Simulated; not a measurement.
# H₂Cl (doublet): PBE, r2SCAN, PBE0 over a scan of the distance H1–H2 along a hydrogen transfer, cc-pVDZ

How well do these functionals follow the top wave-function level for H₂Cl (doublet) over a scan of the distance H1–H2 along a hydrogen transfer?

Program: an electronic-structure code, Gaussian basis. Level of theory: cc-pVDZ, all electrons in the functionals. These are calculated values, not measurements.

Plan: PBE, r2SCAN, PBE0, at 0.693 Å; 0.745 Å; 0.790 Å; 0.835 Å; 0.880 Å; 0.926 Å; 0.971 Å; 1.016 Å; 1.061 Å.

## (1) What is computed

The geometry derives from fragments relaxed apart (PBE0/def2-TZVP) and kept rigid, so it is no stationary point. A hydrogen atom is moved between rigid fragments.

3 atoms, charge 0, spin multiplicity 2.

Atoms are counted from 1 here; the program's logs count them from 0.

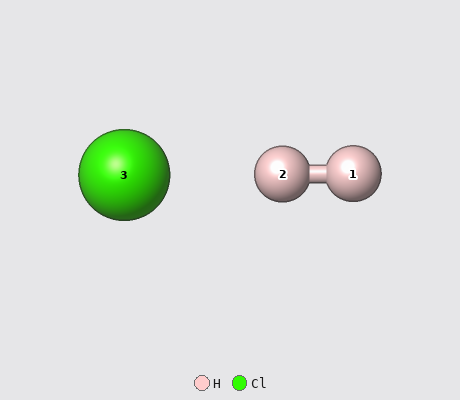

The geometry (hydrogen pink, chlorine green); atoms are numbered from 1 in the order of the file.

No dispersion term is added.

The geometry shown and the zero of energy belong to the point 0.745 Å. The yardstick, FCI, and other wave-function levels (R restricted, U unrestricted, valence and pair active spaces) come from earlier runs.

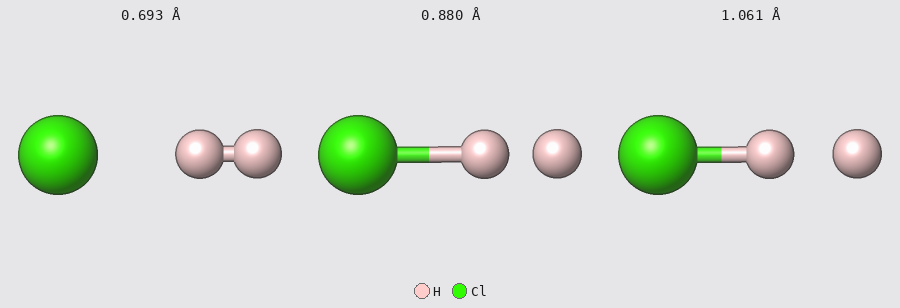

Three points of the scan; sticks are drawn by distance.

## (2) PBE, 0.693 Å

The input, in.yaml:

```yaml
crystal:
  periodic: [false, false, false]
  atoms:
    - {symbol: H, position_ang: [0.000000, 0.000000, -1.034667]}
    - {symbol: H, position_ang: [0.000000, 0.000000, -0.341667]}
    - {symbol: Cl, position_ang: [0.000000, 0.000000, 1.376333]}
basis:
  gaussian: {orbitals: cc-pVDZ}
magnetization: {spin_polarized: true, initial_magnetization: 1}
hamiltonian: {xc: {name: PBE}}
output: {orbitals: {seedname: orbitals}}
```

Started as:

```bash
$ dft run in.yaml --threads 1 --pin off --events-out ev --progress --plain --max-ram 5632MiB --backend cpu
```

What it wrote, cut to the lines that bear on the results:

```text
Functional definition: PBE
  name "PBE"
  cite "Perdew, Burke & Ernzerhof, Phys. Rev. Lett. 77, 3865 (1996) doi:10.1103/PhysRevLett.77.3865"
  parent pbe
[...]
280 factors; integrals over basis functions are off by at most 1.6e-3 eV
[...]
mean field -12547.29653040 eV, -461.1046426290 hartree, gradient 8.6e-6 eV, S^2 0.752366; 4 other end points of the search recorded, 0 dependent functions left out
reference -12547.29654914 eV, -461.1046433178 hartree; 10, 9 occupied and 18, 19 virtual orbitals, 280 factors
Total energy: -12547.29654914 eV, -461.1046433178 hartree
```

Wall time 0.58 s (1 thread of AMD EPYC 7R13, shared host).

From the report: ⟨S²⟩ of the determinant 0.752 (pure doublet: 0.75).

## (3) PBE, 0.745 Å

The input, in.yaml:

```yaml
crystal:
  periodic: [false, false, false]
  atoms:
    - {symbol: H, position_ang: [0.000000, 0.000000, -1.052000]}
    - {symbol: H, position_ang: [0.000000, 0.000000, -0.307000]}
    - {symbol: Cl, position_ang: [0.000000, 0.000000, 1.359000]}
basis:
  gaussian: {orbitals: cc-pVDZ}
magnetization: {spin_polarized: true, initial_magnetization: 1}
hamiltonian: {xc: {name: PBE}}
output: {orbitals: {seedname: orbitals}}
```

Launched as before.

What it wrote, cut to the lines that bear on the results:

```text
Functional definition: PBE
  name "PBE"
  cite "Perdew, Burke & Ernzerhof, Phys. Rev. Lett. 77, 3865 (1996) doi:10.1103/PhysRevLett.77.3865"
  parent pbe
[...]
280 factors; integrals over basis functions are off by at most 1.5e-3 eV
[...]
mean field -12547.46471327 eV, -461.1108232358 hartree, gradient 9.4e-6 eV, S^2 0.752836; 4 other end points of the search recorded, 0 dependent functions left out
reference -12547.46473195 eV, -461.1108239222 hartree; 10, 9 occupied and 18, 19 virtual orbitals, 280 factors
Total energy: -12547.46473195 eV, -461.1108239222 hartree
```

Run time: 0.58 s. Hardware: 1 thread of AMD EPYC 7R13, shared host.

From the report: ⟨S²⟩ of the determinant 0.753 (pure doublet: 0.75).

## (4) PBE, 0.790 Å

The input, in.yaml:

```yaml
crystal:
  periodic: [false, false, false]
  atoms:
    - {symbol: H, position_ang: [0.000000, 0.000000, -1.067000]}
    - {symbol: H, position_ang: [0.000000, 0.000000, -0.277000]}
    - {symbol: Cl, position_ang: [0.000000, 0.000000, 1.344000]}
basis:
  gaussian: {orbitals: cc-pVDZ}
magnetization: {spin_polarized: true, initial_magnetization: 1}
hamiltonian: {xc: {name: PBE}}
output: {orbitals: {seedname: orbitals}}
```

Same command.

What it wrote, cut to the lines that bear on the results:

```text
Functional definition: PBE
  name "PBE"
  cite "Perdew, Burke & Ernzerhof, Phys. Rev. Lett. 77, 3865 (1996) doi:10.1103/PhysRevLett.77.3865"
  parent pbe
[...]
280 factors; integrals over basis functions are off by at most 1.5e-3 eV
[...]
mean field -12547.54053866 eV, -461.1136097673 hartree, gradient 5.7e-6 eV, S^2 0.753309; 4 other end points of the search recorded, 0 dependent functions left out
reference -12547.54055741 eV, -461.1136104564 hartree; 10, 9 occupied and 18, 19 virtual orbitals, 280 factors
Total energy: -12547.54055741 eV, -461.1136104564 hartree
```

Run time: 0.56 s. Hardware: 1 thread of AMD EPYC 7R13, shared host.

From the report: ⟨S²⟩ of the determinant 0.753 (pure doublet: 0.75).

From 0.745 Å: -75.8 meV.

## (5) PBE, 0.835 Å

The input, in.yaml:

```yaml
crystal:
  periodic: [false, false, false]
  atoms:
    - {symbol: H, position_ang: [0.000000, 0.000000, -1.082000]}
    - {symbol: H, position_ang: [0.000000, 0.000000, -0.247000]}
    - {symbol: Cl, position_ang: [0.000000, 0.000000, 1.329000]}
basis:
  gaussian: {orbitals: cc-pVDZ}
magnetization: {spin_polarized: true, initial_magnetization: 1}
hamiltonian: {xc: {name: PBE}}
output: {orbitals: {seedname: orbitals}}
```

The command is unchanged.

What it wrote, cut to the lines that bear on the results:

```text
Functional definition: PBE
  name "PBE"
  cite "Perdew, Burke & Ernzerhof, Phys. Rev. Lett. 77, 3865 (1996) doi:10.1103/PhysRevLett.77.3865"
  parent pbe
[...]
280 factors; integrals over basis functions are off by at most 1.3e-3 eV
[...]
mean field -12547.57468851 eV, -461.1148647510 hartree, gradient 6.1e-5 eV, S^2 0.753777; 5 other end points of the search recorded, 0 dependent functions left out
reference -12547.57470747 eV, -461.1148654478 hartree; 10, 9 occupied and 18, 19 virtual orbitals, 280 factors
Total energy: -12547.57470747 eV, -461.1148654478 hartree
```

Wall time 1.1 s (1 thread of AMD EPYC 7R13, shared host).

From the report: ⟨S²⟩ of the determinant 0.754 (pure doublet: 0.75).

From 0.745 Å: -110.0 meV.

## (6) PBE, 0.880 Å

The input, in.yaml:

```yaml
crystal:
  periodic: [false, false, false]
  atoms:
    - {symbol: H, position_ang: [0.000000, 0.000000, -1.097000]}
    - {symbol: H, position_ang: [0.000000, 0.000000, -0.217000]}
    - {symbol: Cl, position_ang: [0.000000, 0.000000, 1.314000]}
basis:
  gaussian: {orbitals: cc-pVDZ}
magnetization: {spin_polarized: true, initial_magnetization: 1}
hamiltonian: {xc: {name: PBE}}
output: {orbitals: {seedname: orbitals}}
```

Launched as before.

What it wrote, cut to the lines that bear on the results:

```text
Functional definition: PBE
  name "PBE"
  cite "Perdew, Burke & Ernzerhof, Phys. Rev. Lett. 77, 3865 (1996) doi:10.1103/PhysRevLett.77.3865"
  parent pbe
[...]
280 factors; integrals over basis functions are off by at most 1.5e-3 eV
[...]
mean field -12547.58314635 eV, -461.1151755709 hartree, gradient 5.1e-5 eV, S^2 0.754141; 3 other end points of the search recorded, 0 dependent functions left out
reference -12547.58316565 eV, -461.1151762802 hartree; 10, 9 occupied and 18, 19 virtual orbitals, 280 factors
Total energy: -12547.58316565 eV, -461.1151762802 hartree
```

It took 0.58 s on 1 thread of AMD EPYC 7R13, shared host.

From the report: ⟨S²⟩ of the determinant 0.754 (pure doublet: 0.75).

From 0.745 Å: -118.4 meV.

## (7) PBE, 0.926 Å

The input, in.yaml:

```yaml
crystal:
  periodic: [false, false, false]
  atoms:
    - {symbol: H, position_ang: [0.000000, 0.000000, -1.112333]}
    - {symbol: H, position_ang: [0.000000, 0.000000, -0.186333]}
    - {symbol: Cl, position_ang: [0.000000, 0.000000, 1.298667]}
basis:
  gaussian: {orbitals: cc-pVDZ}
magnetization: {spin_polarized: true, initial_magnetization: 1}
hamiltonian: {xc: {name: PBE}}
output: {orbitals: {seedname: orbitals}}
```

Launched as before.

What it wrote, cut to the lines that bear on the results:

```text
Functional definition: PBE
  name "PBE"
  cite "Perdew, Burke & Ernzerhof, Phys. Rev. Lett. 77, 3865 (1996) doi:10.1103/PhysRevLett.77.3865"
  parent pbe
[...]
282 factors; integrals over basis functions are off by at most 1.0e-3 eV
[...]
mean field -12547.57640448 eV, -461.1149278118 hartree, gradient 4.1e-5 eV, S^2 0.754302; 3 other end points of the search recorded, 0 dependent functions left out
reference -12547.57642423 eV, -461.1149285377 hartree; 10, 9 occupied and 18, 19 virtual orbitals, 282 factors
Total energy: -12547.57642423 eV, -461.1149285377 hartree
```

Run time: 0.52 s. Hardware: 1 thread of AMD EPYC 7R13, shared host.

From the report: ⟨S²⟩ of the determinant 0.754 (pure doublet: 0.75).

From 0.745 Å: -111.7 meV.

## (8) PBE, 0.971 Å

The input, in.yaml:

```yaml
crystal:
  periodic: [false, false, false]
  atoms:
    - {symbol: H, position_ang: [0.000000, 0.000000, -1.127333]}
    - {symbol: H, position_ang: [0.000000, 0.000000, -0.156333]}
    - {symbol: Cl, position_ang: [0.000000, 0.000000, 1.283667]}
basis:
  gaussian: {orbitals: cc-pVDZ}
magnetization: {spin_polarized: true, initial_magnetization: 1}
hamiltonian: {xc: {name: PBE}}
output: {orbitals: {seedname: orbitals}}
```

Same command.

What it wrote, cut to the lines that bear on the results:

```text
Functional definition: PBE
  name "PBE"
  cite "Perdew, Burke & Ernzerhof, Phys. Rev. Lett. 77, 3865 (1996) doi:10.1103/PhysRevLett.77.3865"
  parent pbe
[...]
282 factors; integrals over basis functions are off by at most 1.1e-3 eV
[...]
mean field -12547.56033326 eV, -461.1143372054 hartree, gradient 3.9e-5 eV, S^2 0.754190; 3 other end points of the search recorded, 0 dependent functions left out
reference -12547.56035352 eV, -461.1143379498 hartree; 10, 9 occupied and 18, 19 virtual orbitals, 282 factors
Total energy: -12547.56035352 eV, -461.1143379498 hartree
```

Run time: 0.54 s. Hardware: 1 thread of AMD EPYC 7R13, shared host.

From the report: ⟨S²⟩ of the determinant 0.754 (pure doublet: 0.75).

From 0.745 Å: -95.6 meV.

## (9) PBE, 1.016 Å

The input, in.yaml:

```yaml
crystal:
  periodic: [false, false, false]
  atoms:
    - {symbol: H, position_ang: [0.000000, 0.000000, -1.142333]}
    - {symbol: H, position_ang: [0.000000, 0.000000, -0.126333]}
    - {symbol: Cl, position_ang: [0.000000, 0.000000, 1.268667]}
basis:
  gaussian: {orbitals: cc-pVDZ}
magnetization: {spin_polarized: true, initial_magnetization: 1}
hamiltonian: {xc: {name: PBE}}
output: {orbitals: {seedname: orbitals}}
```

The command is unchanged.

What it wrote, cut to the lines that bear on the results:

```text
Functional definition: PBE
  name "PBE"
  cite "Perdew, Burke & Ernzerhof, Phys. Rev. Lett. 77, 3865 (1996) doi:10.1103/PhysRevLett.77.3865"
  parent pbe
[...]
282 factors; integrals over basis functions are off by at most 1.3e-3 eV
[...]
mean field -12547.53506655 eV, -461.1134086711 hartree, gradient 3.9e-6 eV, S^2 0.753824; 0 other end points of the search recorded, 0 dependent functions left out
reference -12547.53508733 eV, -461.1134094346 hartree; 10, 9 occupied and 18, 19 virtual orbitals, 282 factors
Total energy: -12547.53508733 eV, -461.1134094346 hartree
```

Wall time 0.34 s (1 thread of AMD EPYC 7R13, shared host).

From the report: ⟨S²⟩ of the determinant 0.754 (pure doublet: 0.75).

From 0.745 Å: -70.4 meV.

## (10) PBE, 1.061 Å

The input, in.yaml:

```yaml
crystal:
  periodic: [false, false, false]
  atoms:
    - {symbol: H, position_ang: [0.000000, 0.000000, -1.157333]}
    - {symbol: H, position_ang: [0.000000, 0.000000, -0.096333]}
    - {symbol: Cl, position_ang: [0.000000, 0.000000, 1.253667]}
basis:
  gaussian: {orbitals: cc-pVDZ}
magnetization: {spin_polarized: true, initial_magnetization: 1}
hamiltonian: {xc: {name: PBE}}
output: {orbitals: {seedname: orbitals}}
```

The command is unchanged.

What it wrote, cut to the lines that bear on the results:

```text
Functional definition: PBE
  name "PBE"
  cite "Perdew, Burke & Ernzerhof, Phys. Rev. Lett. 77, 3865 (1996) doi:10.1103/PhysRevLett.77.3865"
  parent pbe
[...]
284 factors; integrals over basis functions are off by at most 7.6e-4 eV
[...]
mean field -12547.49556565 eV, -461.1119570395 hartree, gradient 1.9e-5 eV, S^2 0.753283; 0 other end points of the search recorded, 0 dependent functions left out
reference -12547.49558692 eV, -461.1119578214 hartree; 10, 9 occupied and 18, 19 virtual orbitals, 284 factors
Total energy: -12547.49558692 eV, -461.1119578214 hartree
```

Run time: 0.34 s. Hardware: 1 thread of AMD EPYC 7R13, shared host.

From the report: ⟨S²⟩ of the determinant 0.753 (pure doublet: 0.75).

From 0.745 Å: -30.9 meV.

## (11) r2SCAN, 0.693 Å

The input, in.yaml:

```yaml
crystal:
  periodic: [false, false, false]
  atoms:
    - {symbol: H, position_ang: [0.000000, 0.000000, -1.034667]}
    - {symbol: H, position_ang: [0.000000, 0.000000, -0.341667]}
    - {symbol: Cl, position_ang: [0.000000, 0.000000, 1.376333]}
basis:
  gaussian: {orbitals: cc-pVDZ}
magnetization: {spin_polarized: true, initial_magnetization: 1}
hamiltonian: {xc: {name: r2SCAN}}
output: {forces: true}
```

Launched as before.

What it wrote:

```text
Functional definition: r2SCAN
  name "r2SCAN"
  cite "Furness, Kaplan, Ning, Perdew & Sun, J. Phys. Chem. Lett. 11, 8208 (2020) doi:10.1021/acs.jpclett.0c02405"
  cite "Furness, Kaplan, Ning, Perdew & Sun, J. Phys. Chem. Lett. 11, 9248 (2020) doi:10.1021/acs.jpclett.0c03077"
  parent r2scan
  parameter k0 = 0.174
  parameter k1 = 0.065
  parameter a1 = 4.9479
  exchange = r2scan_x(k0 = k0, k1 = k1, a1 = a1)
  correlation = r2scan_c
280 factors; integrals over basis functions are off by at most 1.6e-3 eV
mean field evaluation 1: about -12551.4973 eV, gradient 5.2e0 eV
mean field evaluation 2: about -12551.6560 eV, gradient 3.1e0 eV
mean field evaluation 4: about -12551.7393 eV, gradient 2.1e-1 eV
mean field evaluation 8: about -12551.7406 eV, gradient 4.1e-3 eV
mean field evaluation 16: about -12551.7406 eV, gradient 2.0e-5 eV
mean field evaluation 32: about -12551.0978 eV, gradient 5.2e0 eV
mean field -12551.74057120 eV, -461.2679581163 hartree, gradient 2.0e-5 eV, S^2 0.755142; 4 other end points of the search recorded, 0 dependent functions left out
the calculation of the forces begins
reference -12551.74057718 eV, -461.2679583360 hartree; 10, 9 occupied and 18, 19 virtual orbitals, 280 factors
Total energy: -12551.74057718 eV, -461.2679583360 hartree
Atom 0 at     0.000000     0.000000    -1.034667 Å, force     0.000000     0.000000    -4.486861 eV/Å
Atom 1 at     0.000000     0.000000    -0.341667 Å, force    -0.000000    -0.000000     3.870662 eV/Å
Atom 2 at     0.000000     0.000000     1.376333 Å, force     0.000000     0.000000     0.616200 eV/Å
Dipole moment:    -0.000000     0.000000    -0.243970 e Å
```

Wall time 1.6 s (1 thread of AMD EPYC 7R13, shared host).

From the report: ⟨S²⟩ of the determinant 0.755 (pure doublet: 0.75).

## (12) r2SCAN, 0.745 Å

The input, in.yaml:

```yaml
crystal:
  periodic: [false, false, false]
  atoms:
    - {symbol: H, position_ang: [0.000000, 0.000000, -1.052000]}
    - {symbol: H, position_ang: [0.000000, 0.000000, -0.307000]}
    - {symbol: Cl, position_ang: [0.000000, 0.000000, 1.359000]}
basis:
  gaussian: {orbitals: cc-pVDZ}
magnetization: {spin_polarized: true, initial_magnetization: 1}
hamiltonian: {xc: {name: r2SCAN}}
```

The command is unchanged.

What it wrote, cut to the lines that bear on the results:

```text
Functional definition: r2SCAN
  name "r2SCAN"
  cite "Furness, Kaplan, Ning, Perdew & Sun, J. Phys. Chem. Lett. 11, 8208 (2020) doi:10.1021/acs.jpclett.0c02405"
  cite "Furness, Kaplan, Ning, Perdew & Sun, J. Phys. Chem. Lett. 11, 9248 (2020) doi:10.1021/acs.jpclett.0c03077"
  parent r2scan
[...]
280 factors; integrals over basis functions are off by at most 1.5e-3 eV
[...]
mean field -12551.88790435 eV, -461.2733725097 hartree, gradient 1.4e-5 eV, S^2 0.756027; 4 other end points of the search recorded, 0 dependent functions left out
reference -12551.88791032 eV, -461.2733727292 hartree; 10, 9 occupied and 18, 19 virtual orbitals, 280 factors
Total energy: -12551.88791032 eV, -461.2733727292 hartree
```

It took 1.2 s on 1 thread of AMD EPYC 7R13, shared host.

From the report: ⟨S²⟩ of the determinant 0.756 (pure doublet: 0.75).

## (13) r2SCAN, 0.790 Å

The input, in.yaml:

```yaml
crystal:
  periodic: [false, false, false]
  atoms:
    - {symbol: H, position_ang: [0.000000, 0.000000, -1.067000]}
    - {symbol: H, position_ang: [0.000000, 0.000000, -0.277000]}
    - {symbol: Cl, position_ang: [0.000000, 0.000000, 1.344000]}
basis:
  gaussian: {orbitals: cc-pVDZ}
magnetization: {spin_polarized: true, initial_magnetization: 1}
hamiltonian: {xc: {name: r2SCAN}}
output: {forces: true}
```

Same command.

What it wrote:

```text
Functional definition: r2SCAN
  name "r2SCAN"
  cite "Furness, Kaplan, Ning, Perdew & Sun, J. Phys. Chem. Lett. 11, 8208 (2020) doi:10.1021/acs.jpclett.0c02405"
  cite "Furness, Kaplan, Ning, Perdew & Sun, J. Phys. Chem. Lett. 11, 9248 (2020) doi:10.1021/acs.jpclett.0c03077"
  parent r2scan
  parameter k0 = 0.174
  parameter k1 = 0.065
  parameter a1 = 4.9479
  exchange = r2scan_x(k0 = k0, k1 = k1, a1 = a1)
  correlation = r2scan_c
280 factors; integrals over basis functions are off by at most 1.5e-3 eV
mean field evaluation 1: about -12551.7602 eV, gradient 4.5e0 eV
mean field evaluation 2: about -12551.9031 eV, gradient 2.4e0 eV
mean field evaluation 4: about -12551.9484 eV, gradient 3.5e-1 eV
mean field evaluation 8: about -12551.9502 eV, gradient 3.3e-3 eV
mean field evaluation 16: about -12550.0188 eV, gradient 8.2e0 eV
mean field -12551.95020831 eV, -461.2756621378 hartree, gradient 1.0e-5 eV, S^2 0.756850; 4 other end points of the search recorded, 0 dependent functions left out
the calculation of the forces begins
reference -12551.95021428 eV, -461.2756623572 hartree; 10, 9 occupied and 18, 19 virtual orbitals, 280 factors
Total energy: -12551.95021428 eV, -461.2756623572 hartree
Atom 0 at     0.000000     0.000000    -1.067000 Å, force     0.000000    -0.000000    -1.355296 eV/Å
Atom 1 at     0.000000     0.000000    -0.277000 Å, force    -0.000000    -0.000000     0.909760 eV/Å
Atom 2 at     0.000000     0.000000     1.344000 Å, force     0.000000     0.000000     0.445535 eV/Å
Dipole moment:    -0.000000    -0.000000    -0.293693 e Å
```

Run time: 1.4 s. Hardware: 1 thread of AMD EPYC 7R13, shared host.

From the report: ⟨S²⟩ of the determinant 0.757 (pure doublet: 0.75).

From 0.745 Å: -62.3 meV.

[end of part 1 of 3]
